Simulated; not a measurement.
# GdInAu: which moments are parallel?

GdInAu in the hexagonal space group P6̄2m. Collinear spins, PBE+U. Arrows show the moments; their direction in space is only a way to draw them. Other atoms are drawn small. Thin lines mark a cell that repeats in the calculation.

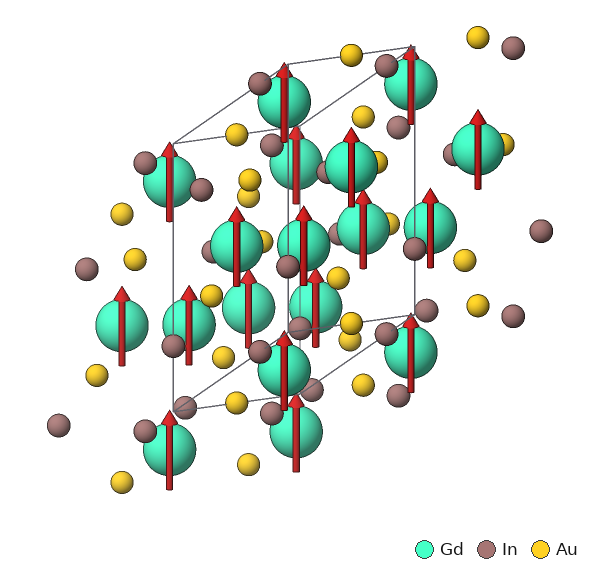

The Gd atoms carry 7.09 μB each, as the program attributes them to the atoms. All Gd moments point the same way: the order is ferromagnetic. One run doesn't tell whether another order has a lower energy.

Run time: 65 s on 8 threads of Arm Neoverse V2, shared host (SCF, PBE+U, spin-polarised, GdInAu, 9 atoms, k-mesh 8×8×8, cutoff 420 eV).
